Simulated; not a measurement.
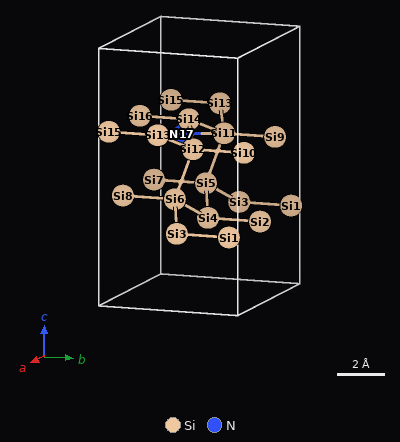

Figure 1. The structure as given in the input (ball-and-stick view of the cell of the calculation, with the vacuum cut short, seen slightly off an axis; atoms are numbered from 1 in the order of the input). An atom can appear more than once, as a periodic image.

Geometry relaxation, with input and output: Si₁₆N (part 1 of 3)

Si₁₆N (slab, 17 atoms in the cell), computed with DFT PBE, scalar-relativistic, plane waves, PAW, PAW set soft_1, spin-polarised.

The structure derives from a Materials Project entry. The input holds or restrains some coordinates. Forces given for the steps count only the free coordinates. Figures and captions count atoms from 1; the log counts them from 0 in places.

**Input**
```yaml
crystal:
  lattice:
    - [7.7021644573, 0.0, 0.0]
    - [0.0, 6.3646810416, 0.0]
    - [0.0, 0.0, 19.7525435307]
  atoms:
    - { symbol: Si, position: [0.0, 0.9370679285, 0.2025055656] }
    - { symbol: Si, position: [0.5, 0.9370679285, 0.2025055656] }
    - { symbol: Si, position: [0.0, 0.5629320715, 0.2025055656] }
    - { symbol: Si, position: [0.5, 0.5629320715, 0.2025055656] }
    - { symbol: Si, position: [0.25, 0.4370679285, 0.2587875163] }
    - { symbol: Si, position: [0.75, 0.4370679285, 0.2587875163] }
    - { symbol: Si, position: [0.25, 0.0629320715, 0.2587875163] }
    - { symbol: Si, position: [0.75, 0.0629320715, 0.2587875163] }
    - { symbol: Si, position: [0.25, 0.9333044702, 0.3720589481] }
    - { symbol: Si, position: [0.75, 0.9333044702, 0.3720589481] }
    - { symbol: Si, position: [0.25, 0.5666955298, 0.3720589481] }
    - { symbol: Si, position: [0.75, 0.5666955298, 0.3720589481] }
    - { symbol: Si, position: [0.0, 0.4259907582, 0.4177964989] }
    - { symbol: Si, position: [0.5, 0.4259907582, 0.4177964989] }
    - { symbol: Si, position: [0.0, 0.0740092418, 0.4177964989] }
    - { symbol: Si, position: [0.5, 0.0740092418, 0.4177964989] }
    - { symbol: "N", position: [0.25, 1.2593240915, 0.3645718238], spin: 3.0 }
basis:
  ecutwfc: 420
kpoints:
  mp_grid: { grid: [4, 4, 1] }
hamiltonian:
  xc: pbe
  pseudopotentials: { kind: paw, paw: { folder: soft_1 } }
scf:
  occupations: { method: gaussian, width: 0.05 }
output:
  forces: true
  eigenvalues: true
  populations: true
magnetization:
  spin_polarized: true
relax:
  adjacent_minimum: "off"
  f_tol: 0.025
  max_steps: 16
  constraints:
    - { sites: [0, 1, 2, 3, 4, 5, 6, 7, 8, 9, 10, 11, 12, 13, 14, 15] }
    - { sites: [16], fix: xy }
efield:
  axis: 3
  dipole_correction: true
  ramp_width: 0.04
```

Hardware: 4 threads of Intel Xeon (Sapphire Rapids), 32 GiB of memory available, shared host.

Launch command:
```bash
dft run input.yaml --threads 4 --pin off --max-ram 12288MiB --backend cpu --events-out ev --progress --plain --runs-dir out
```

**Output**
```
Engine: dft, x86_64-unknown-linux-gnu
Pseudopotentials: kind: paw
Pseudopotential: Si, paw, valence charge 4, recommended cutoff 420 eV (normal), [file]
Pseudopotential: N, paw, valence charge 5, recommended cutoff 420 eV (normal), [file]
Functional definition: PBE
  parameter kappa = 0.804
  parameter beta = 0.06672455060314922
  exchange = pbe_x(kappa = kappa, mu = beta*pi^2/3)
  correlation = pbe_c(beta = beta)
Crystal: 17 atoms, lattice volume = 968.306 Å³
Basis set: ecut = 420 eV, 18943 PW (Γ), exchange–correlation on 108×90×270 points (8 copies of the dense FFT grid, shifted against one another)
Bands: 53, of which v1, the nominal top of the filled ones, is band 35 counted from 1 (34 counted from 0)
Symmetry: 2 space group operations
k-points: 9 of 16 (time reversal used)
Non-local potential: Si, projectors of the file, l = 0: 2, l = 1: 2, l = 2: 1
Non-local potential: N, projectors of the file, l = 0: 2, l = 1: 2, l = 2: 1
PAW form: soft (Blöchl's): semilocal exchange-correlation on the pseudo side does not see the compensation charge
PAW one-centre angular grid: Si, 110 points (default); XC on 64 Gauss nodes
PAW one-centre angular grid: N, 110 points (default); XC on 64 Gauss nodes
Initial density: superposition of atomic densities (neutral atoms: chi_scale 0, normalization atom)
Starting moments: Σ|m| = 3 μB on 1 of 17 sites
Initial wavefunctions: pseudopotential atomic-orbital guess
Functional: x = pbe(κ = 0.804, μ = 0.2195149727645171), c = pbe(β = 0.06672455060314922)
SCF iter   1: F=—  HF=-10546.638359 eV  |F-HF|=—  |Δ(HF+E_count)|=         —  Δρ=2.75e-2 (↑1.46e-2 ↓2.75e-2)  dr2=1.70e1  dr2_m=2.06e0  M=1.240 μB ∫|m|=1.541 μB  β_m=0.30  ethr=3.10e-3  p=0.000 e·Å  D=1.35e-7 V/Å  ΔV_dip=-0.00 eV  dr2_dipole=3.51e-3  V_vac-E_F(+/−)=6.27/6.27 eV  ⟨swp⟩=9.5  Hψ=5911  notcnv=0  defer=30
efield: sawtooth ramp at fractional position 0.7902 (placed from the atoms, in the widest stretch of the axis that holds none; the zero of the levels goes with the place), width 0.0400; the density the first Hamiltonian is built on has a dipole p = 0.000 e·Å; the dipole correction subtracts the counter field D = 1.35e-7 V/Å, which shifts the + side's vacuum level by -0.00 eV against the − side's; the planar-averaged density in the ramp window peaks in size at 2.1e-7 e/Å³
preconditioner: auto → LDOS  [metal: Δε(μ)=0.017 eV  Ē_g=7.587 eV  σ=0.050 eV  W_gap=0.19  n_scr=84 (ndim 8)  ℏωp=9.8 eV  f_vac=0.550  D(μ)=10.17/eV (n_scr^D=48)]
spin=Collinear: LDOS preconditioning applied to the charge; magnetization (m = ρ↑ − ρ↓) channel mixes plain (no charge-response kernel on spin).
SCF iter   2: F=—  HF=-10546.114375 eV  |F-HF|=—  |Δ(HF+E_count)|=   5.24e-1  Δρ=2.19e-2 (↑9.50e-3 ↓2.19e-2)  dr2=1.07e1  dr2_m=1.20e0  M=0.805 μB ∫|m|=1.232 μB  β_m=0.30  ethr=3.10e-3  p=0.035 e·Å  D=6.46e-3 V/Å  ΔV_dip=-0.13 eV  dr2_dipole=3.91e-2  V_vac-E_F(+/−)=5.79/5.92 eV  ⟨swp⟩=3.4  Hψ=1775  notcnv=0  defer=187  κ⁻¹=1.0e0(r=1)
SCF iter   3: F=—  HF=-10545.089884 eV  |F-HF|=—  |Δ(HF+E_count)|=    1.02e0  Δρ=1.32e-2 (↑5.72e-3 ↓1.32e-2)  dr2=2.01e0  dr2_m=6.49e-1  M=0.566 μB ∫|m|=1.078 μB  β_m=0.30  ethr=3.10e-3  p=0.101 e·Å  D=1.89e-2 V/Å  ΔV_dip=-0.37 eV  dr2_dipole=9.03e-2  V_vac-E_F(+/−)=4.75/5.12 eV  ⟨swp⟩=3.2  Hψ=1612  notcnv=0  defer=187  κ⁻¹=2.4e-2(r=2)
SCF iter   4: F=—  HF=-10545.190972 eV  |F-HF|=—  |Δ(HF+E_count)|=   1.01e-1  Δρ=9.93e-3 (↑4.08e-3 ↓9.93e-3)  dr2=8.69e-1  dr2_m=4.06e-1  M=0.461 μB ∫|m|=0.937 μB  β_m=0.30  ethr=2.92e-3  p=0.093 e·Å  D=1.73e-2 V/Å  ΔV_dip=-0.34 eV  dr2_dipole=3.56e-4  V_vac-E_F(+/−)=4.66/5.00 eV  ⟨swp⟩=2.1  Hψ=1142  notcnv=0  defer=221  κ⁻¹=5.4e-3(r=3)
SCF iter   5: F=—  HF=-10545.290243 eV  |F-HF|=—  |Δ(HF+E_count)|=   9.93e-2  Δρ=7.87e-3 (↑3.42e-3 ↓7.87e-3)  dr2=5.04e-1  dr2_m=2.62e-1  M=0.358 μB ∫|m|=0.819 μB  β_m=0.30  ethr=1.26e-3  p=0.097 e·Å  D=1.82e-2 V/Å  ΔV_dip=-0.36 eV  dr2_dipole=1.02e-3  V_vac-E_F(+/−)=4.54/4.90 eV  ⟨swp⟩=1.3  Hψ=746  notcnv=0  defer=221  κ⁻¹=2.0e-4(r=4)
SCF iter   6: F=—  HF=-10545.352099 eV  |F-HF|=—  |Δ(HF+E_count)|=   6.19e-2  Δρ=5.72e-3 (↑3.24e-3 ↓5.72e-3)  dr2=1.21e-1  dr2_m=1.74e-1  M=0.238 μB ∫|m|=0.727 μB  β_m=0.30  ethr=7.30e-4  p=0.107 e·Å  D=1.99e-2 V/Å  ΔV_dip=-0.39 eV  dr2_dipole=4.63e-4  V_vac-E_F(+/−)=4.41/4.80 eV  ⟨swp⟩=1.7  Hψ=941  notcnv=0  defer=221  κ⁻¹=3.9e-5(r=5)
SCF iter   7: F=—  HF=-10545.397564 eV  |F-HF|=—  |Δ(HF+E_count)|=   4.55e-2  Δρ=4.22e-3 (↑3.14e-3 ↓4.22e-3)  dr2=2.54e-2  dr2_m=1.19e-1  M=0.148 μB ∫|m|=0.648 μB  β_m=0.30  ethr=1.76e-4  p=0.109 e·Å  D=2.03e-2 V/Å  ΔV_dip=-0.40 eV  dr2_dipole=5.26e-4  V_vac-E_F(+/−)=4.35/4.75 eV  ⟨swp⟩=1.8  Hψ=1062  notcnv=0  defer=221  κ⁻¹=3.9e-5(r=6)
SCF iter   8: F=—  HF=-10545.432457 eV  |F-HF|=—  |Δ(HF+E_count)|=   3.49e-2  Δρ=3.31e-3 (↑2.75e-3 ↓3.31e-3)  dr2=7.95e-3  dr2_m=8.13e-2  M=0.091 μB ∫|m|=0.583 μB  β_m=0.30  ethr=3.68e-5  p=0.110 e·Å  D=2.05e-2 V/Å  ΔV_dip=-0.40 eV  dr2_dipole=1.42e-4  V_vac-E_F(+/−)=4.35/4.75 eV  ⟨swp⟩=2.1  Hψ=1399  notcnv=0  defer=221  κ⁻¹=2.7e-5(r=7)
SCF iter   9: F=—  HF=-10545.455849 eV  |F-HF|=—  |Δ(HF+E_count)|=   2.34e-2  Δρ=2.56e-3 (↑2.46e-3 ↓2.56e-3)  dr2=8.44e-4  dr2_m=5.57e-2  M=0.046 μB ∫|m|=0.528 μB  β_m=0.34  ethr=1.15e-5  p=0.110 e·Å  D=2.06e-2 V/Å  ΔV_dip=-0.41 eV  dr2_dipole=4.04e-5  V_vac-E_F(+/−)=4.34/4.75 eV  ⟨swp⟩=2.0  Hψ=1365  notcnv=0  defer=221
Mixer restart at iter 9: flushing history
spin-set hold released at iteration 9 (site moments contracting): the magnetisation degrees of freedom join the quasi-Newton model from the next iteration; the mixer history was flushed
SCF iter  10: F=—  HF=-10545.473619 eV  |F-HF|=—  |Δ(HF+E_count)|=   1.78e-2  Δρ=2.08e-3 (↑1.98e-3 ↓2.08e-3)  dr2=6.79e-4  dr2_m=3.65e-2  M=0.007 μB ∫|m|=0.475 μB  β_m=0.50  ethr=1.22e-6  p=0.110 e·Å  D=2.06e-2 V/Å  ΔV_dip=-0.41 eV  dr2_dipole=5.42e-5  V_vac-E_F(+/−)=4.35/4.75 eV  ⟨swp⟩=3.1  Hψ=1727  notcnv=0  defer=218
density mixer auto → msr1: a metal under ldos (density of states about μ 0.83 of a free-electron gas's, 84 screened modes)
SCF iter  11: F=—  HF=-10545.506789 eV  |F-HF|=—  |Δ(HF+E_count)|=   3.32e-2  Δρ=5.70e-4 (↑5.70e-4 ↓4.97e-4)  dr2=2.08e-4  dr2_m=2.52e-3  M=-0.125 μB ∫|m|=0.290 μB  β_m=0.77  ethr=9.85e-7  p=0.110 e·Å  D=2.05e-2 V/Å  ΔV_dip=-0.41 eV  dr2_dipole=2.88e-5  V_vac-E_F(+/−)=4.36/4.76 eV  ⟨swp⟩=4.0  Hψ=2412  notcnv=0  defer=222
SCF iter  12: F=—  HF=-10545.509910 eV  |F-HF|=—  |Δ(HF+E_count)|=   3.12e-3  Δρ=9.66e-5 (↑8.67e-5 ↓9.66e-5)  dr2=4.17e-5  dr2_m=7.05e-5  M=-0.162 μB ∫|m|=0.208 μB  β_m=0.88  ethr=3.02e-7  p=0.110 e·Å  D=2.05e-2 V/Å  ΔV_dip=-0.41 eV  dr2_dipole=2.30e-7  V_vac-E_F(+/−)=4.36/4.77 eV  ⟨swp⟩=3.5  Hψ=2159  notcnv=0  defer=222
SCF iter  13: F=—  HF=-10545.510097 eV  |F-HF|=—  |Δ(HF+E_count)|=   1.87e-4  Δρ=4.54e-5 (↑4.54e-5 ↓4.19e-5)  dr2=3.28e-5  dr2_m=1.44e-5  M=-0.150 μB ∫|m|=0.179 μB  β_m=0.85  ethr=2.26e-8  p=0.110 e·Å  D=2.05e-2 V/Å  ΔV_dip=-0.41 eV  dr2_dipole=2.61e-8  V_vac-E_F(+/−)=4.36/4.77 eV  ⟨swp⟩=27.9  Hψ=8293  notcnv=0
SCF iter  14: F=—  HF=-10545.510139 eV  |F-HF|=—  |Δ(HF+E_count)|=   4.22e-5  Δρ=2.98e-5 (↑2.98e-5 ↓2.94e-5)  dr2=2.51e-6  dr2_m=7.55e-6  M=-0.139 μB ∫|m|=0.162 μB  β_m=0.93  ethr=2.26e-8  p=0.110 e·Å  D=2.05e-2 V/Å  ΔV_dip=-0.41 eV  dr2_dipole=1.05e-8  V_vac-E_F(+/−)=4.36/4.77 eV  ⟨swp⟩=8.4  Hψ=4827  notcnv=0
SCF iter  15: F=—  HF=-10545.510188 eV  |F-HF|=—  |Δ(HF+E_count)|=   4.90e-5  Δρ=2.34e-5 (↑2.24e-5 ↓2.34e-5)  dr2=7.83e-7  dr2_m=4.56e-6  M=-0.120 μB ∫|m|=0.138 μB  β_m=0.96  ethr=3.64e-9  p=0.110 e·Å  D=2.05e-2 V/Å  ΔV_dip=-0.41 eV  dr2_dipole=3.65e-10  V_vac-E_F(+/−)=4.36/4.77 eV  ⟨swp⟩=9.3  Hψ=4491  notcnv=0
SCF iter  16: F=—  HF=-10545.510230 eV  |F-HF|=—  |Δ(HF+E_count)|=   4.24e-5  Δρ=1.79e-5 (↑1.79e-5 ↓1.75e-5)  dr2=1.11e-6  dr2_m=2.70e-6  M=-0.097 μB ∫|m|=0.111 μB  β_m=0.98  ethr=1.13e-9  p=0.110 e·Å  D=2.05e-2 V/Å  ΔV_dip=-0.41 eV  dr2_dipole=1.73e-8  V_vac-E_F(+/−)=4.36/4.77 eV  ⟨swp⟩=8.9  Hψ=4500  notcnv=0
SCF iter  17: F=—  HF=-10545.510289 eV  |F-HF|=—  |Δ(HF+E_count)|=   5.82e-5  Δρ=8.98e-6 (↑8.96e-6 ↓8.98e-6)  dr2=1.14e-6  dr2_m=6.08e-7  M=-0.042 μB ∫|m|=0.047 μB  β_m=0.98  ethr=1.13e-9  p=0.110 e·Å  D=2.05e-2 V/Å  ΔV_dip=-0.41 eV  dr2_dipole=8.29e-9  V_vac-E_F(+/−)=4.36/4.77 eV  ⟨swp⟩=11.5  Hψ=5232  notcnv=0
SCF iter  18: F=—  HF=-10545.510300 eV  |F-HF|=—  |Δ(HF+E_count)|=   1.10e-5  Δρ=4.74e-6 (↑4.05e-6 ↓4.74e-6)  dr2=1.48e-7  dr2_m=1.58e-7  M=-0.013 μB ∫|m|=0.015 μB  β_m=0.99  ethr=1.13e-9  p=0.110 e·Å  D=2.05e-2 V/Å  ΔV_dip=-0.41 eV  dr2_dipole=3.33e-9  V_vac-E_F(+/−)=4.36/4.77 eV  ⟨swp⟩=9.6  Hψ=4581  notcnv=0
SCF iter  19: F=—  HF=-10545.510301 eV  |F-HF|=—  |Δ(HF+E_count)|=   1.58e-6  Δρ=2.87e-6 (↑2.59e-6 ↓2.87e-6)  dr2=6.55e-8  dr2_m=6.07e-8  M=-0.004 μB ∫|m|=0.007 μB  β_m=0.99  ethr=2.14e-10  p=0.110 e·Å  D=2.05e-2 V/Å  ΔV_dip=-0.41 eV  dr2_dipole=5.22e-9  V_vac-E_F(+/−)=4.36/4.77 eV  ⟨swp⟩=7.1  Hψ=3727  notcnv=0
SCF iter  20: F=—  HF=-10545.510302 eV  |F-HF|=—  |Δ(HF+E_count)|=   4.01e-7  Δρ=1.88e-6 (↑1.79e-6 ↓1.88e-6)  dr2=1.41e-8  dr2_m=2.85e-8  M=-0.002 μB ∫|m|=0.004 μB  β_m=1.00  ethr=9.50e-11  p=0.110 e·Å  D=2.05e-2 V/Å  ΔV_dip=-0.41 eV  dr2_dipole=8.68e-10  V_vac-E_F(+/−)=4.36/4.77 eV  ⟨swp⟩=4.4  Hψ=2522  notcnv=0
SCF iter  21: F=-10545.510302 eV  HF=-10545.510302 eV  |F-HF|=2.22e-8  |Δ(HF+E_count)|=   2.63e-7  Δρ=1.06e-6 (↑1.06e-6 ↓9.35e-7)  dr2=5.18e-9  dr2_m=8.46e-9  M=-0.001 μB ∫|m|=0.002 μB  ethr=2.05e-11  p=0.110 e·Å  D=2.05e-2 V/Å  ΔV_dip=-0.41 eV  dr2_dipole=1.27e-10  V_vac-E_F(+/−)=4.36/4.77 eV  ⟨swp⟩=5.8  Hψ=3175  notcnv=0
WARN: the starting moments were not kept: the SCF closed with an absolute magnetisation of 2.3e-3 μB, where they sum to 3 μB in size (1 site). That is at most 0.1 of that sum. Measured as dr2_m measures the in/out step, that magnetisation stands 1.6e-7 eV from none, at or under the dr2_threshold of 1.6e-5 eV: it is no larger than a step whose dr2_m would equal this threshold. The system may hold no moment; this SCF shows only that its start led to no more than that. To try another start: raise the starting moments (crystal.atoms[].spin, magnetization.per_species, magnetization.initial_magnetization, or on a non-collinear deck that types none of these the spinor_matrix: blocks that start its atoms; where the total moment is fixed, keep their sum and leave initial_magnetization as it is; typed ones take the place of any that the run laid by itself, positive ones on a crystal's lanthanoids without a Hubbard term where scf.initial_density.shell_occupations: [] is typed) or, if the notice of its spin-set hold's release reads "site moments contracting" or "site moments show no strong build", lengthen the hold (scf.mixing.spin_hold: { on: { confirm: 4 } }). Each may lead to a state that holds a moment. A second SCF, from the converged charge density, with the starting moments and any scf.initial_density.shell_occupations laid on it anew, would have followed, and was not run: the deck does not ask for one (magnetization.retry_lost_moments is false, the default). To let it run, set magnetization.retry_lost_moments: true and run the deck again, where that key's refused combinations let it; where memory then withholds it, that run's warning says so.
SCF 1 converged in 21 iterations: F = -10545.510302 eV  dr2 = 5.18e-9
  greatest PAW one-centre occupation: 0.842 electrons in one spin orbital (limit 2), on the N atom at site 16 (counted from 0), in its partial waves of l = 0
relax step   1: F+E_penalty+E_count = -10545.51030179 eV  Δ(F+E_penalty+E_count) = +0.000e0 eV  max|allowed force component| = 4.601e-2 eV/Å  Δτ_max = 0.0000 Å  (21 SCF iters, dr2 threshold 1.56e-5 eV, accepted)
Initial density: handed on by an earlier stage of this run
Starting moments: Σ|m| = 3 μB on 1 of 17 sites; this step starts from the density that it was given
Initial wavefunctions: those handed on with the density
iter 1 solved again at ethr=1.25e-7 eV; its pass at ethr=3.10e-3 eV (dr2=8.64e-5 eV) is discarded
```

Run time: the PBE relaxation behind this (17 atoms in its input) took 2.6 min (wall time) on 4 threads of Intel Xeon Platinum 8488C (Sapphire Rapids). The machine was shared with other jobs. The program was a development build.
